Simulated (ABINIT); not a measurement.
## SnS (Pnma): a self-consistent loop beyond G0W0, cycle by cycle

Wanted: G0W0 and self-consistent gaps of SnS (Pnma), with the cost of the cycles.

Method: PBE and many-body steps on it, plane waves, in ABINIT 10.8.3.

**The experiments to reproduce.**

- Gap 1.16 eV: fundamental indirect gap E0 (VBM on Gamma-X to CBM on Gamma-Y); x-polarised optical absorption, Tauc plot; 20 K; bulk crystal (exfoliated Bridgman single crystal, intrinsic p-type) (“Linear dichroism of the optical properties of SnS and SnSe van der Waals crystals”, 2024, arxiv:2409.17412).

- Gap 1.3 eV: optical gap for polarisation along zigzag (a) direction, approximate; spectroscopic ellipsometry; 300 K; bulk crystal (single crystal, temperature-gradient growth) (“Anisotropic Behavior of Excitons in Single Crystal alpha-SnS”, 2020, arxiv:2007.03449).

- Gap 1.07 eV: experimental band gap of bulk SnS, quoted; ceramic (bulk SnS from earlier work) (quoted in “Enhanced Thermoelectric Performance of Tin(II) Sulfide Thin Films Prepared by Aerosol Assisted Chemical Vapor Deposition”, 2023, pmc:10131136).

- Gap 1.48 eV: direct optical gap for light polarized along armchair (y), Gamma-Y valley, Tauc plot; polarized reflection/transmission, direct Tauc plot; 300 K; bulk crystal (“Accessing valley degree of freedom in bulk Tin(II) sulfide at room temperature”, 2018, pmc:5899090).

- Gap 1.05 eV: indirect optical gap; diffuse reflectance UV-Vis spectroscopy; ceramic (sintered textured pellet) (“Topotactic anion-exchange in thermoelectric nanostructured layered tin chalcogenides with reduced selenium content”, 2018, pmc:5939836).

This is a selection; 5 further reports are not listed.

### Step 1. The structure

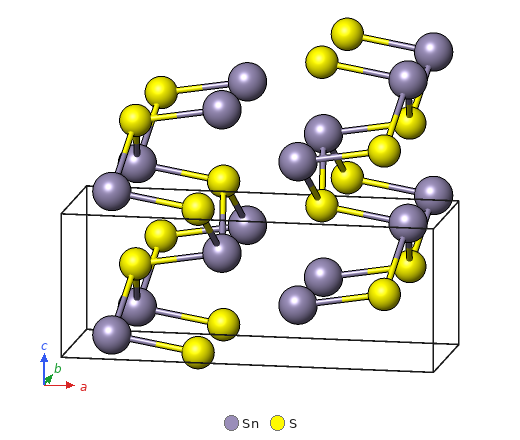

The cell as given, slightly off an axis (tin purple, sulfur yellow). 1×2×2 cells are drawn.

Coordinates:

```cif
data_structure
_symmetry_space_group_name_H-M 'Pnma'
_symmetry_Int_Tables_number 62
_cell_length_a 11.2000
_cell_length_b 3.9870
_cell_length_c 4.3340
_cell_angle_alpha 90.000
_cell_angle_beta 90.000
_cell_angle_gamma 90.000
_cell_volume 193.53
loop_
_atom_site_label
_atom_site_type_symbol
_atom_site_symmetry_multiplicity
_atom_site_Wyckoff_symbol
_atom_site_fract_x
_atom_site_fract_y
_atom_site_fract_z
_atom_site_occupancy
Sn1 Sn 4 c 0.11940 0.25000 0.11980 1
S1 S 4 c 0.85080 0.25000 0.47930 1
```

The cell and positions come from the Crystallography Open Database and are kept as given unless a step says otherwise.

### Step 2. Empty states on the mesh, 1×4×4 mesh, 257 bands

This step: ABINIT 10.8.3; DFT, PBE, plane waves, norm-conserving pseudopotentials.

The sums over transitions need many empty states on a uniform mesh; this step solves for them.

Input file run.abi:

```
acell 3*1.0 Angstrom
rprim 
  11.200000000000 0.000000000000 0.000000000000
  0.000000000000 3.987000000000 0.000000000000
  0.000000000000 0.000000000000 4.334000000000
ntypat 2
znucl 50 16
natom 8
typat 1 1 1 1 2 2 2 2
xred 
  0.119400000000 0.250000000000 0.119800000000
  0.380600000000 0.750000000000 0.619800000000
  0.619400000000 0.250000000000 0.380200000000
  0.880600000000 0.750000000000 0.880200000000
  0.850800000000 0.250000000000 0.479300000000
  0.649200000000 0.750000000000 0.979300000000
  0.350800000000 0.250000000000 0.020700000000
  0.149200000000 0.750000000000 0.520700000000
pp_dirpath "pseudos"
pseudos "Sn.upf, S.upf"
ecut 38
ngkpt 1 4 4
nshiftk 1
shiftk 0 0 0
kptopt 1
chksymbreak 0
iscf -2
irdden 1
istwfk *1
nband 257
nbdbuf 22
tolwfr 1e-09
nstep 60
prtvol 0
indata_prefix "in"
outdata_prefix "out"
tmpdata_prefix "tmp"
```

Launch:

```bash
$ OMP_NUM_THREADS=1 mpirun -n 24 abinit run.abi > log
```

Numbers of over 12 decimals in the logs are rounded to 6 here.

What it wrote:

```text
.Version 10.8.3 of ABINIT. v10.8.2 released Aug 2026.

 Symmetries : space group Pn m a (# 62); Bravais oP (primitive ortho.)
[... echo of the input left out ...]
== DATASET  1 ==================================================================
-   mpi_nproc: 24, omp_nthreads: 1 (-1 if OMP is not activated)
-    --> not optimal distribution: autoparal keyword recommended in input file <--

--- !DatasetInfo
iteration_state: {dtset: 1, }
dimensions: {natom: 8, nkpt: 9, mband: 257, nsppol: 1, nspinor: 1, nspden: 1, mpw: 14643, }
cutoff_energies: {ecut:  38.0, pawecutdg:  -1.0, }
[...]
1.97324    1.98913    2.00378    2.02799    2.03600    2.04020    2.04340    2.04602
   2.05257    2.05856    2.05898    2.08008    2.08138    2.09022    2.09049    2.10042
   2.11705
 prteigrs : prtvol=0 or 1, do not print more k-points.

== END DATASET(S) ==============================================================
================================================================================

 -outvars: echo values of variables after computation  --------
            nband         257
             nkpt           9
          spgroup          62
 [... the other variables as echoed above ...]

 Calculation completed.
```

It took 7.3 min on 24 MPI ranks of Arm Neoverse N1, shared host; peak memory 2.5 GiB; 2.9 h of CPU time.

Numbers from this step:

| Quantity | Value |
| --- | --- |
| gap | 1.028 eV |
| k of the valence top | 0, 0, 0.5 |
| k of the conduction bottom | 0, 0, 0 |
| least direct gap | 1.418 eV |
| k points computed | 9 |
| lowest point of the top converged band, above the valence top | 45.75 eV |

On this mesh the gap is 1.028 eV.

The density comes from a self-consistent run that is not shown.

### Step 3. Screening, 1×4×4 mesh, 235 bands, screening to 106.1 eV

The RPA dielectric matrix is built and inverted for each q.

This step: RPA screening on PBE, plane waves, norm-conserving pseudopotentials.

Edit run.abi of step 2 so:

```diff
@@ -26,10 +26,11 @@
 chksymbreak 0
-iscf -2
-irdden 1
 istwfk *1
-nband 257
-nbdbuf 22
-tolwfr 1e-09
-nstep 60
-prtvol 0
+occopt 1
+irdwfk 1
+optdriver 3
+nband 235
+ecuteps 3.9
+inclvkb 2
+awtr 1
+symchi 1
 indata_prefix "in"
```

What it wrote:

```text
.Version 10.8.3 of ABINIT. v10.8.2 released Aug 2026.

 Symmetries : space group Pn m a (# 62); Bravais oP (primitive ortho.)
[... echo of the input left out ...]
== DATASET  1 ==================================================================
-   mpi_nproc: 24, omp_nthreads: 1 (-1 if OMP is not activated)

--- !DatasetInfo
iteration_state: {dtset: 1, }
dimensions: {natom: 8, nkpt: 9, mband: 235, nsppol: 1, nspinor: 1, nspden: 1, mpw: 14643, }
cutoff_energies: {ecut:  38.0, pawecutdg:  -1.0, }
electrons: {nelect:   1.12000000E+02, charge:   0.00000000E+00, occopt:   1.00000000E+00, tsmear:   1.00000000E-02, }

 SCREENING: Calculation of the susceptibility and dielectric matrices

 Based on a program developped by R.W. Godby, V. Olevano, G. Onida, and L. Reining.
 Incorporated in ABINIT by V. Olevano, G.-M. Rignanese, and M. Torrent.
.Using double precision arithmetic ; gwpc =  8

[... cell and pseudopotentials left out ...]
--------------------------------------------------------------------------------

 ==== K-mesh for the wavefunctions ====
 Number of points in the irreducible wedge :     9
[... list of points left out ...]
 Together with  8 symmetry operations and time-reversal symmetry
 yields    16 points in the full Brillouin Zone.

 ==== Q-mesh for the screening function ====
 Number of points in the irreducible wedge :     9
[... list of points left out ...]
 Together with  8 symmetry operations and time-reversal symmetry
 yields    16 points in the full Brillouin Zone.

 setmesh: FFT mesh size selected  =    80x   30x   30
          total number of points  =        72000

 vcoul_init : cutoff-mode = AUXILIARY_FUNCTION
 q-points for optical limit:   1
     1)      0.000010    0.000020    0.000030

- screening: taking advantage of time-reversal symmetry
- Maximum band index for partially occupied states nbvw = 56
- Remaining bands to be divided among processors   nbcw = 179
- Number of bands treated by each node ~7

 Number of electrons calculated from density =  112.0000; Expected =  112.0000
 average of density, n =  0.085757
 r_s =    1.4067
 omega_plasma =   28.2481 [eV]

 calculating chi0 at frequencies [eV] :
  1    0.000000E+00    0.000000E+00
  2    0.000000E+00    2.824813E+01

--------------------------------------------------------------------------------
  q-point number  1        q = ( 0.000000, 0.000000, 0.000000) [r.l.u.]
--------------------------------------------------------------------------------
[... chi0 elements left out ...]
 For q-point:  0.000010 0.000020 0.000030
  dielectric constant =  13.1529
  dielectric constant without local fields =  15.0399

  Average fulfillment of the sum rule on Im[epsilon] for q-point    1 :     51.44  [%]
[... wings left out ...]
  q-point number  2        q = ( 0.000000, 0.250000, 0.000000) [r.l.u.]
--------------------------------------------------------------------------------
[... chi0 elements left out ...]
  Average fulfillment of the sum rule on Im[epsilon] for q-point    2 :     53.90  [%]

 [... 7 further q-points ...]
```

Elapsed: 8 min, on 24 MPI ranks; peak memory 22 GiB; 3.2 h of CPU time.

Numbers from this step:

* ε∞ with local fields, on this mesh, along the program's q direction: 13.15
* the same without local fields: 15.04
* plasma frequency: 28.25 eV
* plane waves in the screening matrix: 487

Local fields lower ε∞ by 13 %. On a Γ-centred mesh this coarse the value itself is usually too large, while a short band sum pulls it down.

### Step 4. G0W0

The self-energy is evaluated for the states that the input lists, and the levels follow from it, in one-shot runs by the linearised quasiparticle equation.

This step: G0W0 on PBE, plane waves, norm-conserving pseudopotentials.

Edit run.abi of step 3 so:

```diff
@@ -29,8 +29,19 @@
 irdwfk 1
-optdriver 3
+optdriver 4
 nband 235
+gwcalctyp 0
+ecutsigx 38
+symsigma 1
+nkptgw 3
+kptgw 
+  0.0000000000 0.0000000000 0.5000000000
+  0.0000000000 0.0000000000 0.0000000000
+  0.0000000000 0.2500000000 0.0000000000
+bdgw 
+  55 58
+  55 58
+  55 58
 ecuteps 3.9
-inclvkb 2
-awtr 1
-symchi 1
+irdscr 1
+ppmodel 1
 indata_prefix "in"
```

What it wrote:

```text
.Version 10.8.3 of ABINIT. v10.8.2 released Aug 2026.

 Symmetries : space group Pn m a (# 62); Bravais oP (primitive ortho.)
[... echo of the input left out ...]
== DATASET  1 ==================================================================
-   mpi_nproc: 24, omp_nthreads: 1 (-1 if OMP is not activated)

--- !DatasetInfo
iteration_state: {dtset: 1, }
dimensions: {natom: 8, nkpt: 9, mband: 235, nsppol: 1, nspinor: 1, nspden: 1, mpw: 14643, }
cutoff_energies: {ecut:  38.0, pawecutdg:  -1.0, }
electrons: {nelect:   1.12000000E+02, charge:   0.00000000E+00, occopt:   1.00000000E+00, tsmear:   1.00000000E-02, }

 SIGMA: Calculation of the GW corrections

 Based on a program developped by R.W. Godby, V. Olevano, G. Onida, and L. Reining.
 Incorporated in ABINIT by V. Olevano, G.-M. Rignanese, and M. Torrent.
.Using double precision arithmetic ; gwpc =  8

[... cell and pseudopotentials left out ...]
--------------------------------------------------------------------------------

 ==== K-mesh for the wavefunctions ====
 Number of points in the irreducible wedge :     9
[... list of points left out ...]
 Together with  8 symmetry operations and time-reversal symmetry
 yields    16 points in the full Brillouin Zone.

 ==== Q-mesh for screening function ====
 Number of points in the irreducible wedge :     9
[... list of points left out ...]
 Together with  8 symmetry operations and time-reversal symmetry
 yields    16 points in the full Brillouin Zone.

 vcoul_init : cutoff-mode = AUXILIARY_FUNCTION
 q-points for optical limit:   1
     1)      0.000010    0.000020    0.000030
 setmesh: FFT mesh size selected  =   128x   50x   54
          total number of points  =       345600

 Number of electrons calculated from density =  112.0000; Expected =  112.0000
 average of density, n =  0.085757
 r_s =    1.4067
 omega_plasma =   28.2481 [eV]

 === KS Band Gaps ===
  >>>> For spin  1
   Minimum direct gap =   1.4178 [eV], located at k-point      :   0.0000  0.2500  0.0000
   Fundamental gap    =   1.0279 [eV], Top of valence bands at :   0.0000  0.0000  0.5000
                                       Bottom of conduction at :   0.0000  0.0000  0.0000
 SIGMA fundamental parameters:
 PLASMON POLE MODEL  1
 number of plane-waves for SigmaX                14641
 number of plane-waves for SigmaC and W            487
 number of plane-waves for wavefunctions         14641
 number of bands                                   235
 number of independent spin polarizations            1
 number of spinorial components                      1
 number of k-points in IBZ                           9
 number of q-points in IBZ                           9
 number of symmetry operations                       8
 number of k-points in BZ                           16
 number of q-points in BZ                           16
 number of frequencies for dSigma/dE                 9
 frequency step for dSigma/dE [eV]                0.25
 number of omega for Sigma on real axis              0
 max omega for Sigma on real axis  [eV]           0.00
 zcut for avoiding poles [eV]                     0.10

 EPSILON^-1 parameters (SCR file):
 dimension of the eps^-1 matrix on file            487
 dimension of the eps^-1 matrix used               487
 number of plane-waves for wavefunctions         14641
 number of bands                                   235
 number of q-points in IBZ                           9
 number of frequencies                               2
 number of real frequencies                          1
 number of imag frequencies                          1

 matrix elements of self-energy operator (all in [eV])

 Perturbative Calculation

--- !SelfEnergy_ee
iteration_state: {dtset: 1, }
kpoint     : [   0.000,    0.000,    0.500, ]
spin       : 1
KS_gap     :    1.593
QP_gap     :    1.878
Delta_QP_KS:    0.285
data: !SigmaeeData |
     Band     E0 <VxcDFT>   SigX SigC(E0)      Z dSigC/dE  Sig(E)    E-E0       E
       55   6.425 -13.141 -13.819   0.694   0.787  -0.270 -13.128   0.012   6.438
       56   6.425 -13.141 -13.819   0.694   0.787  -0.270 -13.128   0.012   6.438
       57   8.019 -11.387  -7.920  -3.094   0.799  -0.252 -11.090   0.297   8.316
       58   8.019 -11.387  -7.920  -3.094   0.799  -0.252 -11.090   0.297   8.316

--- !SelfEnergy_ee
iteration_state: {dtset: 1, }
kpoint     : [   0.000,    0.000,    0.000, ]
spin       : 1
KS_gap     :    1.473
QP_gap     :    1.948
Delta_QP_KS:    0.475
data: !SigmaeeData |
     Band     E0 <VxcDFT>   SigX SigC(E0)      Z dSigC/dE  Sig(E)    E-E0       E
       55   5.718 -12.859 -15.107   1.950   0.773  -0.293 -13.090  -0.231   5.487
       56   5.980 -13.082 -15.043   1.749   0.775  -0.291 -13.246  -0.164   5.816
[...]
--- !SelfEnergy_ee
iteration_state: {dtset: 1, }
kpoint     : [   0.000,    0.250,    0.000, ]
spin       : 1
KS_gap     :    1.418
QP_gap     :    1.701
Delta_QP_KS:    0.283
data: !SigmaeeData |
     Band     E0 <VxcDFT>   SigX SigC(E0)      Z dSigC/dE  Sig(E)    E-E0       E
[...]
56   6.269 -13.388 -14.585   1.120   0.782  -0.279 -13.449  -0.061   6.208
       57   7.687 -10.739  -7.294  -3.167   0.799  -0.252 -10.517   0.222   7.909
       58   7.944 -10.945  -6.849  -3.662   0.799  -0.252 -10.598   0.347   8.291

== END DATASET(S) ==============================================================
================================================================================

 -outvars: echo values of variables after computation  --------
           etotal      0.0000000000E+00
            nband         235
             nkpt           9
          spgroup          62
 [... the other variables as echoed above ...]

 Calculation completed.
```

Run time: 50 s. Hardware: 24 MPI ranks; peak memory 12 GiB; 20 min of CPU time.

This step gave:

```
G0W0 gap on the points computed              : 1.326 eV
starting gap on the mesh                     : 1.028 eV
k of the valence top                         : 0, 0, 0.5
k of the conduction bottom                   : 0, 0, 0
Z at the valence top                         : 0.787
Z at the conduction bottom                   : 0.8
least direct G0W0 gap on the computed points : 1.701 eV
```

The gap on the mesh goes from 1.03 eV to 1.33 eV, a correction of +0.30 eV.

### Step 5. evGW0, cycle 1

This step: evGW0 on PBE, plane waves, norm-conserving pseudopotentials.

Edit run.abi of step 4 so:

```diff
@@ -31,14 +31,26 @@
 nband 235
-gwcalctyp 0
+gwcalctyp 10
 ecutsigx 38
 symsigma 1
-nkptgw 3
+nkptgw 9
 kptgw 
-  0.0000000000 0.0000000000 0.5000000000
   0.0000000000 0.0000000000 0.0000000000
   0.0000000000 0.2500000000 0.0000000000
+  0.0000000000 0.5000000000 0.0000000000
+  0.0000000000 0.0000000000 0.2500000000
+  0.0000000000 0.2500000000 0.2500000000
+  0.0000000000 0.5000000000 0.2500000000
+  0.0000000000 0.0000000000 0.5000000000
+  0.0000000000 0.2500000000 0.5000000000
+  0.0000000000 0.5000000000 0.5000000000
 bdgw 
-  55 58
-  55 58
-  55 58
+  41 64
+  41 64
+  41 64
+  41 64
+  41 64
+  41 64
+  41 64
+  41 64
+  41 64
 ecuteps 3.9
```

What it wrote:

```text
.Version 10.8.3 of ABINIT. v10.8.2 released Aug 2026.

 Symmetries : space group Pn m a (# 62); Bravais oP (primitive ortho.)
[... echo of the input left out ...]
== DATASET  1 ==================================================================
-   mpi_nproc: 24, omp_nthreads: 1 (-1 if OMP is not activated)

--- !DatasetInfo
iteration_state: {dtset: 1, }
dimensions: {natom: 8, nkpt: 9, mband: 235, nsppol: 1, nspinor: 1, nspden: 1, mpw: 14643, }
cutoff_energies: {ecut:  38.0, pawecutdg:  -1.0, }
electrons: {nelect:   1.12000000E+02, charge:   0.00000000E+00, occopt:   1.00000000E+00, tsmear:   1.00000000E-02, }

 SIGMA: Calculation of the GW corrections

 Based on a program developped by R.W. Godby, V. Olevano, G. Onida, and L. Reining.
 Incorporated in ABINIT by V. Olevano, G.-M. Rignanese, and M. Torrent.
.Using double precision arithmetic ; gwpc =  8

[... cell and pseudopotentials left out ...]
--------------------------------------------------------------------------------

 ==== K-mesh for the wavefunctions ====
 Number of points in the irreducible wedge :     9
[... list of points left out ...]
 Together with  8 symmetry operations and time-reversal symmetry
 yields    16 points in the full Brillouin Zone.

 ==== Q-mesh for screening function ====
 Number of points in the irreducible wedge :     9
[... list of points left out ...]
 Together with  8 symmetry operations and time-reversal symmetry
 yields    16 points in the full Brillouin Zone.

 vcoul_init : cutoff-mode = AUXILIARY_FUNCTION
 q-points for optical limit:   1
     1)      0.000010    0.000020    0.000030
 setmesh: FFT mesh size selected  =   128x   50x   54
          total number of points  =       345600

 Number of electrons calculated from density =  112.0000; Expected =  112.0000
[...]
spin       : 1
KS_gap     :    2.568
QP_gap     :    3.098
Delta_QP_KS:    0.530
data: !SigmaeeData |
     Band     E_DFT   <VxcDFT>   E(N-1)  <Hhartree>   SigX  SigC[E(N-1)]    Z     dSigC/dE  Sig[E(N)]  DeltaE  E(N)_pert E(N)_diago
[...]
--- !SelfEnergy_ee
iteration_state: {dtset: 1, }
kpoint     : [   0.000,    0.500,    0.500, ]
spin       : 1
KS_gap     :    4.271
QP_gap     :    4.944
Delta_QP_KS:    0.673
data: !SigmaeeData |
     Band     E_DFT   <VxcDFT>   E(N-1)  <Hhartree>   SigX  SigC[E(N-1)]    Z     dSigC/dE  Sig[E(N)]  DeltaE  E(N)_pert E(N)_diago
[...]
63    11.192   -11.318    11.192    22.511    -6.609    -4.195     0.785    -0.273   -10.915     0.403    11.596    11.706
       64    11.192   -11.318    11.192    22.511    -6.609    -4.195     0.785    -0.273   -10.915     0.403    11.596    11.706

 New Fermi energy :        2.624349E-01 Ha ,    7.141217E+00 eV

 === QP Band Gaps ===
  >>>> For spin  1
   Minimum direct gap =   1.7735 [eV], located at k-point      :   0.0000  0.2500  0.0000
   Fundamental gap    =   1.4005 [eV], Top of valence bands at :   0.0000  0.0000  0.5000
                                       Bottom of conduction at :   0.0000  0.0000  0.0000

 writing QP data on file : out_QPS

 Convergence of QP corrections
 >>>>> For spin  1 <<<<<
.  kptgw no:  1; Maximum DeltaE = (   0.000   0.000) for band index: 24
.  kptgw no:  2; Maximum DeltaE = (  -0.373   0.004) for band index: 22
.  kptgw no:  3; Maximum DeltaE = (  -0.346   0.003) for band index: 23
[...]
.  kptgw no:  8; Maximum DeltaE = (  -0.433  -0.003) for band index: 21
.  kptgw no:  9; Maximum DeltaE = (  -0.168   0.000) for band index:  5

== END DATASET(S) ==============================================================
================================================================================

 -outvars: echo values of variables after computation  --------
           etotal      0.0000000000E+00
            nband         235
             nkpt           9
          spgroup          62
 [... the other variables as echoed above ...]

 Calculation completed.
```

The job ended after 13 min (24 MPI ranks; peak memory 40 GiB; 5.2 h of CPU time).

This step gave:

```
quasiparticle gap on the mesh                         : 1.400 eV
gap of the density functional on the mesh             : 1.028 eV
k of the valence top                                  : 0, 0, 0.5
k of the conduction bottom                            : 0, 0, 0
Z at the valence top                                  : 0.787
Z at the conduction bottom                            : 0.8
least direct quasiparticle gap on the computed points : 1.774 eV
```

Against G0W0 in ABINIT (1×4×4 mesh, 235 bands, screening to 106.1 eV, Godby-Needs plasmon pole), the gap moves by +0.074 eV. This first cycle still uses the starting levels; it takes the full correction, at all points of the mesh, and its linearised value is 1.326 eV.

[end of part 1 of 3]

[Paths, hosts, dates, memory and timing lines, banners, echoed tables and standing remarks are left out of the program output.]

[Logs are printed without paths, hosts, clocks, repeated set-up lines and the standing remarks that a program may print on its own settings, such as how far it seeks lower states.]

[Runs of the session that timed out or met a known fault of the program may be left out.]

[Hosts, paths, dates, database ids (printed as entryN), source tags and the programs' standing remarks are cut or masked in the printed files.]

[G0W0 gaps are taken among the corrected bands and points alone; a level outside them can change the order at an edge.]

[Where the unnamed code stands beside ABINIT at settings called matched, ABINIT's density can come from a denser mesh and the files from another edition; pairs whose starting gaps differed by over 0.03 eV were left out, so agreement reads better than it is.]
